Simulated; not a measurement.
## Single-point calculation, with input and output: SrAlSiH

System: SrAlSiH (P3m1, 4 atoms in the cell).
Method: DFT, PBEsol, all-electron LAPW, scalar-relativistic; levels at fixed fractional wave vectors of a strained or displaced cell, no spin polarisation.

The structure derives from a Materials Project entry. It belongs to a series of runs on one base structure; here: film at in-plane strain -0.02.

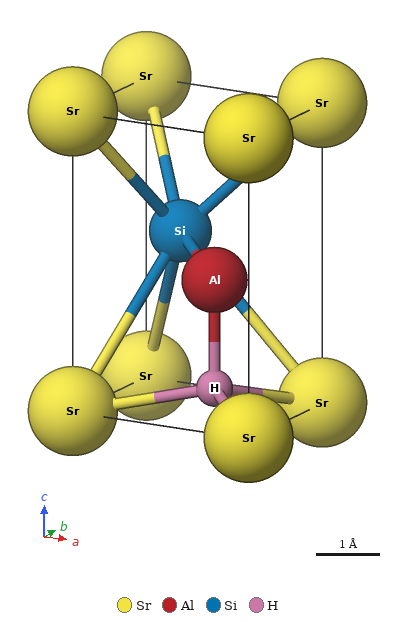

*The input geometry (ball-and-stick view of the cell of the calculation, seen slightly off an axis).*

## Input
```yaml
crystal:
  lattice:
    - [4.12212489143, 0.0, 0.0]
    - [-2.06106244572, 3.56986487355, 0.0]
    - [0.0, 0.0, 4.87101639574]
  atoms:
    - { symbol: Sr, position: [0.0, 0.0, 0.003857918152] }
    - { symbol: Al, position: [0.666666666667, 0.333333333333, 0.461648070013] }
    - { symbol: Si, position: [0.333333333333, 0.666666666667, 0.556937599995] }
    - { symbol: H, position: [0.666666666667, 0.333333333333, 0.10055641184] }
kpoints:
  mp_grid: { grid: [6, 6, 6] }
scf:
  occupations: { method: fixed }
  convergence: { dr2_threshold: 1.0e-10 }
hamiltonian:
  xc: pbesol
  pseudopotentials: { kind: all_electron, lapw: { basis_error: 0.0005 } }
output:
  forces: true
  stress: true
  eigenstates:
    kpoints:
      - [0.0, 0.0, 0.0]
      - [0.545430942, -0.545430942, -0.182456291]
      - [0.0, 0.545430942, -0.182456291]
      - [0.545430942, 0.0, 0.182456291]
      - [-0.666666667, 0.333333333, 0.0]
      - [0.0, 0.0, 0.5]
      - [-0.5, 0.0, 0.0]
      - [-0.5, 0.5, 0.0]
      - [0.0, -0.5, 0.0]
      - [-0.5, 0.0, -0.5]
      - [-0.5, 0.5, 0.5]
      - [0.0, -0.5, 0.5]
  eigenvalues: true
```

Run on 1 thread of Arm Neoverse V2, 24 GiB of memory available, shared host.

Launch command:
```bash
dft run input.yaml --threads 1 --pin off --max-ram 3072MiB --backend cpu --events-out ev --progress --plain --runs-dir out
```

## Log
```
LAPW: plane waves up to 9.114 Å⁻¹, error target 5.0e-4 eV per atom; small_component_spin mean_spin; H in spheres of 0.667 Å, 1 of its electrons in bands, Dirac shells []; Al in spheres of 1.091 Å, 11 of its electrons in bands, Dirac shells []; Si in spheres of 1.172 Å, 12 of its electrons in bands, Dirac shells []; Sr in spheres of 1.172 Å, 28 of its electrons in bands, Dirac shells [] (how accurate: hamiltonian.pseudopotentials.lapw.basis_error, Limitations)
Engine: dft, aarch64-unknown-linux-gnu
Pseudopotentials: kind: all_electron
Pseudopotential: Sr, LAPW, valence charge 28, lapw/all_electron/scalar/gaussian/Sr, Koelling and Harmon's equation, gaussian nucleus
Pseudopotential: Al, LAPW, valence charge 11, lapw/all_electron/scalar/gaussian/Al, Koelling and Harmon's equation, gaussian nucleus
Pseudopotential: Si, LAPW, valence charge 12, lapw/all_electron/scalar/gaussian/Si, Koelling and Harmon's equation, gaussian nucleus
Pseudopotential: H, LAPW, valence charge 1, lapw/all_electron/scalar/gaussian/H, Koelling and Harmon's equation, gaussian nucleus
Functional definition: PBEsol
  exchange = pbesol_x
  correlation = pbesol_c
davidson cushion auto → on  (no smearing: the cushion is to keep the highest requested band from converging to the state above it; pin scf.eigensolver.cushion to override)
Crystal: 4 atoms, lattice volume = 71.679 Å³
Basis set: ecut = 316.4511332453914 eV, 909 PW (Γ), exchange–correlation at level 2
Bands: 32, of which v1, the nominal top of the filled ones, is band 26 counted from 1 (25 counted from 0)
Symmetry: 6 space group operations
Space group: P3m1 (ITA 156), of the structure as read, at distance tolerance 4.2e-5 Å
k-points: 34 of 216 (time reversal used)
Non-local potential: Sr, projectors of the file, none
Non-local potential: Al, projectors of the file, none
Non-local potential: Si, projectors of the file, none
Non-local potential: H, projectors of the file, none
Initial density: superposition of atomic densities (chi_scale 0.1, normalization cell, long waves kept (reshape's long-wave potential 0.00 eV rms))
Initial wavefunctions: plane waves of lowest kinetic energy (no species holds an atomic orbital)
Functional: x = pbesol(κ = 0.804, μ = 0.12345679012345678), c = pbesol(β = 0.046)
iter 1 solved again at ethr=2.70e-3 eV; its pass at ethr=1.00e-1 eV (dr2=1.40e0 eV) is discarded
SCF iter   1: F=—  HF=-100957.635376 eV  |F-HF|=—  |Δ(HF+E_count)|=         —  Δρ=3.90e-2  dr2=1.41e0  ethr=2.70e-3  ⟨swp⟩=2.1  Hψ=7236  notcnv=0
preconditioner: auto → Resta (q_TF=auto, 2.586 Å⁻¹)  ε∞=2.9  [insulator: Δε(μ)=1.164 eV  Ē_g=12.642 eV  n_scr=22 (ndim 8)  ℏωp=17.5 eV  f_vac=0.000  ε∞_Penn≈2.9]
SCF iter   2: F=—  HF=-100957.222747 eV  |F-HF|=—  |Δ(HF+E_count)|=   4.13e-1  Δρ=1.95e-2  dr2=3.56e-1  ethr=2.70e-3  ⟨swp⟩=3.0  Hψ=3196  notcnv=0
iter 3 solved again at ethr=1.56e-5 eV; its pass at ethr=6.84e-4 eV (dr2=8.12e-3 eV) is discarded
SCF iter   3: F=—  HF=-100957.115587 eV  |F-HF|=—  |Δ(HF+E_count)|=   1.07e-1  Δρ=3.04e-3  dr2=8.09e-3  ethr=1.56e-5  ⟨swp⟩=2.3  Hψ=5796  notcnv=0
SCF iter   4: F=—  HF=-100957.116933 eV  |F-HF|=—  |Δ(HF+E_count)|=         —  Δρ=6.69e-4  dr2=4.20e-4  ethr=1.56e-5  ⟨swp⟩=3.0  Hψ=3345  notcnv=0
the basis was enlarged: its passes take 314.4 KiB over the memory plan, 1 of 1 planned eigensolver slots
SCF iter   5: F=—  HF=-100957.116543 eV  |F-HF|=—  |Δ(HF+E_count)|=   3.90e-4  Δρ=2.21e-4  dr2=3.87e-5  ethr=8.08e-7  ⟨swp⟩=3.0  Hψ=3406  notcnv=0
SCF iter   6: F=—  HF=-100957.116559 eV  |F-HF|=—  |Δ(HF+E_count)|=   1.68e-5  Δρ=6.65e-5  dr2=3.46e-6  ethr=7.45e-8  ⟨swp⟩=3.0  Hψ=3449  notcnv=0
SCF iter   7: F=—  HF=-100957.116558 eV  |F-HF|=—  |Δ(HF+E_count)|=   1.48e-6  Δρ=2.03e-5  dr2=3.44e-7  ethr=6.65e-9  ⟨swp⟩=3.0  Hψ=3358  notcnv=0
SCF iter   8: F=—  HF=-100957.116558 eV  |F-HF|=—  |Δ(HF+E_count)|=   3.40e-8  Δρ=3.95e-6  dr2=1.46e-8  ethr=6.62e-10  ⟨swp⟩=3.0  Hψ=3422  notcnv=0
SCF iter   9: F=—  HF=-100957.116558 eV  |F-HF|=—  |Δ(HF+E_count)|=  5.09e-10  Δρ=1.07e-6  dr2=1.15e-9  ethr=2.80e-11  ⟨swp⟩=3.0  Hψ=3419  notcnv=0
SCF iter  10: F=-100957.116558 eV  HF=-100957.116558 eV  |F-HF|=1.16e-10  |Δ(HF+E_count)|=  3.35e-10  Δρ=2.30e-7  dr2=5.84e-11  ethr=6.71e-12 (applied; sched 2.21e-12)  ⟨swp⟩=2.8  Hψ=3169  notcnv=0
SCF 1 converged in 10 iterations: F = -100957.116558 eV  dr2 = 5.84e-11
```

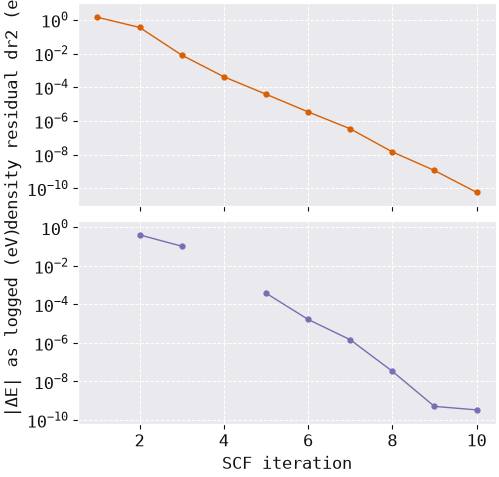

*Convergence of the self-consistent field: density residual dr2 and size of the energy change against the SCF iteration.*

The residual falls at every step.

```
NSCF: frozen V_eff on 12 k-points
SCF converged after 10 iterations
Free energy (F): -100957.116558 eV
Harris-Foulkes:  -100957.116558 eV  (|F-HF|=1.16e-10)
Internal energy: -100957.116558 eV  (E = F + TS)
E sigma→0 (E₀):  -100957.116558 eV
Fermi energy:    8.839743 eV
--- Per-component energies (eV) ---
  E_band       = -4508.337526
  E_kinetic    = 103549.534412
  E_xc         = -3868.755969
  E_electrostatic = -200637.895001  (all electrons and nuclei)
  E_smearing   = -0.000000  (= −TS)
  E_closure    = 0.000000  (closes the sum)
  E_atoms      = -100940.242819  (free atoms, spherical and without spin; not in F)
  Σ components = -100957.116558   (vs F -100957.116558, Δ=0.00e0)
  Basis errors (estimates in eV, not in F): energy 2.3e-4 per atom: plane waves 2.1e-4 (1.2e-4 summed), levels above the bands 0.0e0, relativity 3.2e-8, radial functions 2.1e-5, core shells 3.7e-12; eigenvalues (radial functions only) 1.6e-6; not estimated: angular momenta, meshes, grids; target (lapw.basis_error) 5.0e-4; muffin-tin radii H 0.667 Å, Al 1.091 Å, Si 1.172 Å, Sr 1.172 Å
--- Forces (eV/Å), atoms counted from 1 ---
  atom   1  Sr    -0.00000000     0.00000000    -0.00045225
  atom   2  Al    -0.00000000     0.00000000    -0.00329879
  atom   3  Si     0.00000000    -0.00000000    -0.00000842
  atom   4  H      0.00000000    -0.00000000     0.00376240
  max |Σ_I F_I| component: 2.95e-6 eV/Å
--- Stress (GPa, compression-positive) ---
        3.790657      -0.000000       0.000000
       -0.000000       3.790657       0.000000
        0.000000       0.000000      -0.024589
  P = ⅓ Tr σ = 2.5189 GPa (25.189 kbar)
--- Band table (eV; the first three rows and the last of 34) ---
  k-point 0: bands = ["-318.1087", "-240.7156", "-240.7064", "-240.7064", "-123.8096", "-112.9123", "-112.9091", "-112.9091", "-112.9026", "-112.9026", "-93.6421", "-80.0806", "-80.0806", "-80.0702", "-55.3390", "-55.3073", "-55.3073", "-25.9471", "-8.1276", "-7.9175", "-7.9175", "-0.8171", "4.4078", "7.2785", "8.1828", "8.1828", "10.5962", "11.8741", "11.8741", "13.2821", "13.2821", "13.6290"]
  k-point 1: bands = ["-318.1087", "-240.7156", "-240.7064", "-240.7064", "-123.8096", "-112.9123", "-112.9091", "-112.9091", "-112.9026", "-112.9026", "-93.6421", "-80.0806", "-80.0806", "-80.0702", "-55.3390", "-55.3073", "-55.3073", "-25.9468", "-8.1496", "-7.9166", "-7.9166", "-0.6620", "3.9463", "7.7074", "8.2699", "8.2699", "10.7732", "11.3669", "11.3669", "12.8134", "12.8134", "13.5265"]
  k-point 2: bands = ["-318.1087", "-240.7156", "-240.7064", "-240.7064", "-123.8096", "-112.9123", "-112.9091", "-112.9091", "-112.9026", "-112.9026", "-93.6421", "-80.0806", "-80.0806", "-80.0702", "-55.3390", "-55.3073", "-55.3073", "-25.9462", "-8.1926", "-7.9146", "-7.9146", "-0.2948", "3.1438", "8.4545", "8.4736", "8.4736", "10.8162", "10.8162", "11.2023", "11.9419", "11.9419", "12.6377"]
  k-point 33: bands = ["-318.1087", "-240.7156", "-240.7064", "-240.7064", "-123.8096", "-112.9123", "-112.9091", "-112.9091", "-112.9026", "-112.9026", "-93.6421", "-80.0806", "-80.0806", "-80.0702", "-55.3390", "-55.3074", "-55.3074", "-25.9242", "-8.1580", "-8.1108", "-8.1023", "1.7010", "2.7334", "4.9371", "5.7673", "7.5812", "10.9751", "13.2817", "13.8118", "14.1432", "14.2210", "14.4339"]
```

## Summary

| quantity | value |
| --- | --- |
| outcome | converged |
| space group (tolerance 0.01 Å) | P3m1 (156) |
| electrons in bands (core shells apart) | 52 |
| free energy | −100957.1166 eV |
| Fermi energy | 8.840 eV |
| gap on the k-point mesh | 0.59 eV |
| pressure | 2.52 GPa |
| largest force (length of the vector) | 0.004 eV/Å |
| wall time | 54 s |
| peak memory | 0.39 GiB |
